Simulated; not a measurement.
# CH3AlFNS: one molecule under many settings, part 2 of 2

Gaussian basis; the settings change from run to run. The steps go on from the part before.

## 7. PBE0/cc-pVTZ-DK

This run has unrestricted orbitals, D3(BJ) dispersion, the search for lower states set to off.

in.yaml

```yaml
crystal:
  periodic: [false, false, false]
  atoms:
    - {symbol: F, position_ang: [-2.446894, -1.571572, 0.911628]}
    - {symbol: Al, position_ang: [-1.130405, -0.853328, 0.252019]}
    - {symbol: N, position_ang: [-0.045481, 0.447068, 0.702302]}
    - {symbol: C, position_ang: [0.806932, 0.376024, -0.476804]}
    - {symbol: S, position_ang: [0.100565, -0.997414, -1.509006]}
    - {symbol: H, position_ang: [0.180005, 1.141804, 1.391564]}
    - {symbol: H, position_ang: [0.784031, 1.286889, -1.081915]}
    - {symbol: H, position_ang: [1.843247, 0.113529, -0.245489]}
basis:
  gaussian: {orbitals: cc-pVTZ-DK}
magnetization: {spin_polarized: true, initial_magnetization: 0}
hamiltonian: {xc: {name: PBE0}, dispersion: d3bj}
scf: {lower_state_search: off}
```

The run is started by

```
> dft run in.yaml --threads 2 --pin off --events-out ev --progress --plain --max-ram 4352MiB
```

Standard output (excerpt; [...] marks lines left out):

```text
Functional definition: PBE0
  name "PBE0"
  cite "Adamo & Barone, J. Chem. Phys. 110, 6158 (1999) doi:10.1063/1.478522"
  cite "Perdew, Burke & Ernzerhof, Phys. Rev. Lett. 77, 3865 (1996) doi:10.1103/PhysRevLett.77.3865"
  parent pbe
[...]
1251 factors; their error is unknown
[...]
mean field -22763.94943140 eV, -836.5597116448 hartree, gradient 1.2e-6 eV, S^2 0.000000; 0 other end points of the search recorded, 0 dependent functions left out
reference -22763.94946300 eV, -836.5597128062 hartree; 27, 27 occupied and 173, 173 virtual orbitals, 1251 factors
Total energy: -22764.11442030 eV, -836.5657748751 hartree
Relativity: scalar
Checks for a lower state left out: stability, starts, cluster_reference, orbital_swaps, neighbouring_geometries, increment
```

It took 4.7 s on 2 threads of Arm Neoverse V2, shared host; peak memory 0.58 GiB.

⟨S²⟩ 0.000.

## 8. SVWN5/aug-pcseg-2

This run has charge +1, multiplicity 2, a point charge of -1.00 e beside it.

Edit in.yaml of step 7 so:

```diff
@@ -12,5 +12,6 @@
 basis:
-  gaussian: {orbitals: cc-pVTZ-DK}
-magnetization: {spin_polarized: true, initial_magnetization: 0}
-hamiltonian: {xc: {name: PBE0}, dispersion: d3bj}
-scf: {lower_state_search: off}
+  gaussian: {orbitals: aug-pcseg-2, point_charges: [{charge: -1.00, position_ang: [5.043, 0.180, -0.488]}]}
+total_charge: 1
+magnetization: {spin_polarized: true, initial_magnetization: 1}
+hamiltonian: {xc: {name: SVWN5}}
+output: {forces: true}
```

The command is unchanged.

Standard output (excerpt; [...] marks lines left out):

```text
Functional definition: SVWN5
  name "SVWN5"
  cite "Dirac, Proc. Camb. Phil. Soc. 26, 376 (1930) doi:10.1017/S0305004100016108"
  cite "Slater, Phys. Rev. 81, 385 (1951) doi:10.1103/PhysRev.81.385"
  cite "Vosko, Wilk & Nusair, Can. J. Phys. 58, 1200 (1980) doi:10.1139/p80-159"
[...]
1404 factors; their error is unknown
[...]
mean field -22621.26571824 eV, -831.3161819006 hartree, gradient 1.7e-5 eV, S^2 0.750908; 2 other end points of the search recorded, 0 dependent functions left out
[...]
reference -22621.26578786 eV, -831.3161844592 hartree; 27, 26 occupied and 280, 281 virtual orbitals, 1404 factors
Total energy: -22621.26578786 eV, -831.3161844592 hartree
Atom 0 at    -2.446894    -1.571572     0.911628 Å, force     0.585265     0.341996    -0.323167 eV/Å
Atom 1 at    -1.130405    -0.853328     0.252019 Å, force    -1.539353    -0.993771     0.826948 eV/Å
Atom 2 at    -0.045481     0.447068     0.702302 Å, force     1.382910     0.520296    -1.190281 eV/Å
Atom 3 at     0.806932     0.376024    -0.476804 Å, force    -2.732542    -1.585452     0.984033 eV/Å
Atom 4 at     0.100565    -0.997414    -1.509006 Å, force     1.156717     0.608455    -0.559235 eV/Å
Atom 5 at     0.180005     1.141804     1.391564 Å, force     0.239753     0.543665     0.597612 eV/Å
Atom 6 at     0.784031     1.286889    -1.081915 Å, force     0.300126     0.630979    -0.417534 eV/Å
Atom 7 at     1.843247     0.113529    -0.245489 Å, force     1.346533    -0.064683     0.039488 eV/Å
Dipole moment:     1.023939     0.722103    -0.019829 e Å
```

It took 16 s on 2 threads of Arm Neoverse V2, shared host; peak memory 1.1 GiB.

Largest force 3.309 eV/Å, ⟨S²⟩ 0.751.

## 9. B3LYP/ANO-RCC-VTZP

This run has D4 dispersion, relativity set to scalar.

Edit in.yaml of step 8 so:

```diff
@@ -12,6 +12,4 @@
 basis:
-  gaussian: {orbitals: aug-pcseg-2, point_charges: [{charge: -1.00, position_ang: [5.043, 0.180, -0.488]}]}
-total_charge: 1
-magnetization: {spin_polarized: true, initial_magnetization: 1}
-hamiltonian: {xc: {name: SVWN5}}
+  gaussian: {orbitals: ANO-RCC-VTZP}
+hamiltonian: {xc: {name: B3LYP}, dispersion: d4, pseudopotentials: {relativity: scalar}}
 output: {forces: true}
```

Same command.

Standard output (excerpt; [...] marks lines left out):

```text
Functional definition: B3LYP
  name "B3LYP"
  cite "Stephens, Devlin, Chabalowski & Frisch, J. Phys. Chem. 98, 11623 (1994) doi:10.1021/j100096a001"
  cite "Becke, Phys. Rev. A 38, 3098 (1988) doi:10.1103/PhysRevA.38.3098"
  cite "Lee, Yang & Parr, Phys. Rev. B 37, 785 (1988) doi:10.1103/PhysRevB.37.785"
  cite "Vosko, Wilk & Nusair, Can. J. Phys. 58, 1200 (1980) doi:10.1139/p80-159"
[...]
1556 factors; their error is unknown
[...]
mean field -22778.15026955 eV, -837.0815828210 hartree, gradient 1.6e-5 eV, S^2 0.000000; 0 other end points of the search recorded, 0 dependent functions left out
[...]
reference -22778.15058149 eV, -837.0815942849 hartree; 27, 27 occupied and 173, 173 virtual orbitals, 1556 factors
Total energy: -22778.46718302 eV, -837.0932291763 hartree
Relativity: scalar
Atom 0 at    -2.446894    -1.571572     0.911628 Å, force    -0.313895    -0.169310     0.159995 eV/Å
Atom 1 at    -1.130405    -0.853328     0.252019 Å, force     0.092835     0.043809    -0.056119 eV/Å
Atom 2 at    -0.045481     0.447068     0.702302 Å, force    -0.053001     0.126174     0.244303 eV/Å
Atom 3 at     0.806932     0.376024    -0.476804 Å, force     0.433818     0.307204    -0.118531 eV/Å
Atom 4 at     0.100565    -0.997414    -1.509006 Å, force    -0.063972    -0.267100    -0.293681 eV/Å
Atom 5 at     0.180005     1.141804     1.391564 Å, force    -0.024887    -0.011297     0.015584 eV/Å
Atom 6 at     0.784031     1.286889    -1.081915 Å, force     0.014309    -0.069834     0.063494 eV/Å
Atom 7 at     1.843247     0.113529    -0.245489 Å, force    -0.085207     0.040354    -0.015045 eV/Å
Dipole moment:     0.225015     0.358782     0.218432 e Å
```

Run time: 13 s. Hardware: 2 threads of Arm Neoverse V2, shared host; peak memory 0.7 GiB.

Largest force 0.545 eV/Å, dipole 2.29 D.

## 10. r2SCAN50/def2-TZVPD

This run has charge -1, multiplicity 2, atoms shaken by 0.03 Å, finite nuclei.

in.yaml

```yaml
crystal:
  periodic: [false, false, false]
  atoms:
    - {symbol: F, position_ang: [-2.436552, -1.556135, 0.924904]}
    - {symbol: Al, position_ang: [-1.154251, -0.868870, 0.200997]}
    - {symbol: N, position_ang: [0.046547, 0.440386, 0.760509]}
    - {symbol: C, position_ang: [0.773370, 0.372094, -0.527212]}
    - {symbol: S, position_ang: [0.118652, -1.001933, -1.489754]}
    - {symbol: H, position_ang: [0.191382, 1.120943, 1.390397]}
    - {symbol: H, position_ang: [0.792071, 1.273069, -1.113584]}
    - {symbol: H, position_ang: [1.795427, 0.137919, -0.287296]}
basis:
  gaussian: {orbitals: def2-TZVPD, nuclear_model: gaussian}
total_charge: -1
magnetization: {spin_polarized: true, initial_magnetization: 1}
hamiltonian: {xc: {name: r2SCAN50}}
output: {forces: true}
```

Same command.

Standard output (excerpt; [...] marks lines left out):

```text
Functional definition: r2SCAN50
  name "r2SCAN50"
  cite "Bursch, Neugebauer, Ehlert & Grimme, J. Chem. Phys. 156, 134105 (2022) doi:10.1063/5.0086040"
  cite "Furness, Kaplan, Ning, Perdew & Sun, J. Phys. Chem. Lett. 11, 8208 (2020) doi:10.1021/acs.jpclett.0c02405"
  cite "Furness, Kaplan, Ning, Perdew & Sun, J. Phys. Chem. Lett. 11, 9248 (2020) doi:10.1021/acs.jpclett.0c03077"
  parent r2scan
[...]
1449 factors; their error is unknown
[...]
mean field -22725.00857899 eV, -835.1286617139 hartree, gradient 5.6e-5 eV, S^2 0.753103; 4 other end points of the search recorded, 0 dependent functions left out
[...]
reference -22725.00859916 eV, -835.1286624551 hartree; 28, 27 occupied and 202, 203 virtual orbitals, 1449 factors
Total energy: -22725.00859916 eV, -835.1286624551 hartree
Atom 0 at    -2.436552    -1.556135     0.924904 Å, force    -0.233788    -0.498645     0.457322 eV/Å
Atom 1 at    -1.154251    -0.868870     0.200997 Å, force    -0.136538     1.874371     1.234511 eV/Å
Atom 2 at     0.046547     0.440386     0.760509 Å, force    -1.865478    -4.372177    -4.093455 eV/Å
Atom 3 at     0.773370     0.372094    -0.527212 Å, force     0.852542     0.514349     2.100397 eV/Å
Atom 4 at     0.118652    -1.001933    -1.489754 Å, force     0.558855    -0.355507    -1.091956 eV/Å
Atom 5 at     0.191382     1.120943     1.390397 Å, force     0.727429     2.615184     1.914777 eV/Å
Atom 6 at     0.792071     1.273069    -1.113584 Å, force    -0.414251     0.325573    -0.185791 eV/Å
Atom 7 at     1.795427     0.137919    -0.287296 Å, force     0.511229    -0.103150    -0.335806 eV/Å
Dipole moment:     0.919317     0.374706     0.000012 e Å
```

It took 32 s on 2 threads of Arm Neoverse V2, shared host; peak memory 0.9 GiB.

Largest force 6.273 eV/Å, ⟨S²⟩ 0.753.

## 11. All runs side by side

| level | charge | multiplicity | geometry | functions | energy (eV) | time |
| --- | --- | --- | --- | --- | --- | --- |
| BHLYP/STO-3G | -1 | 2 | shaken | 36 | -22446.364 | 1.3 s |
| PBE0-DH/def2-mTZVP | 0 | 1 | relaxed | 110 | -22716.289 | 9.5 s |
| wB97X/pcseg-2 | 0 | 1 | relaxed | 200 | -22730.151 | 11 s |
| PBE0-DH/def2-SVPD | 0 | 1 | relaxed | 138 | -22705.406 | 30 s |
| r2SCAN/def2-SVPD | 0 | 1 | relaxed | 138 | -22715.592 | 5 s |
| PBE0/cc-pVTZ-DK | 0 | 1 | relaxed | 200 | -22764.114 | 4.7 s |
| SVWN5/aug-pcseg-2 | 1 | 2 | relaxed, point charge | 307 | -22621.266 | 16 s |
| B3LYP/ANO-RCC-VTZP | 0 | 1 | relaxed | 200 | -22778.467 | 13 s |
| r2SCAN50/def2-TZVPD | -1 | 2 | shaken | 230 | -22725.009 | 32 s |

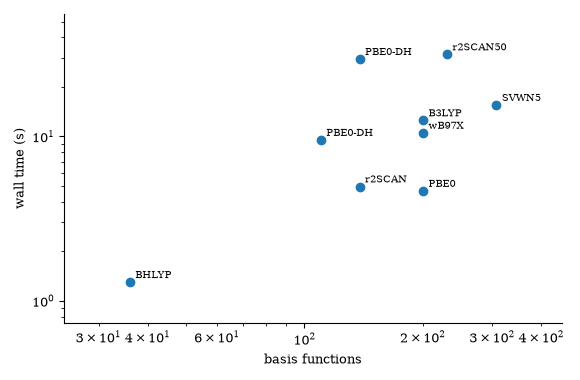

Wall time against the number of basis functions (shared host).

## 12. Results

This closing draws on all 2 parts.

| quantity | value |
| --- | --- |
| runs | 9 |
| quickest | BHLYP/STO-3G, 1.3 s |
| slowest | r2SCAN50/def2-TZVPD, 32 s |
| spread of total energies, same state and geometry | 73.1 eV |
| dipole, same state and geometry | 2.29 to 2.42 D |

Run time spans a factor of 24, from BHLYP/STO-3G to r2SCAN50/def2-TZVPD. The jobs differ in tasks and options as well as level. The totals spread over 73 eV; they can't be compared across methods or bases. Some of these runs are scalar-relativistic and others not, which shifts the totals of all-electron atoms past neon by eV; core potentials, where a basis has them, take the core out of the total altogether. At the PBE0-D4/def2-TZVP geometry and in the same state, runs without warnings or point charges leave forces up to 0.89 eV/Å (r2SCAN/def2-SVPD). At that geometry and state the dipole changes by 6 % between the lowest and highest value.
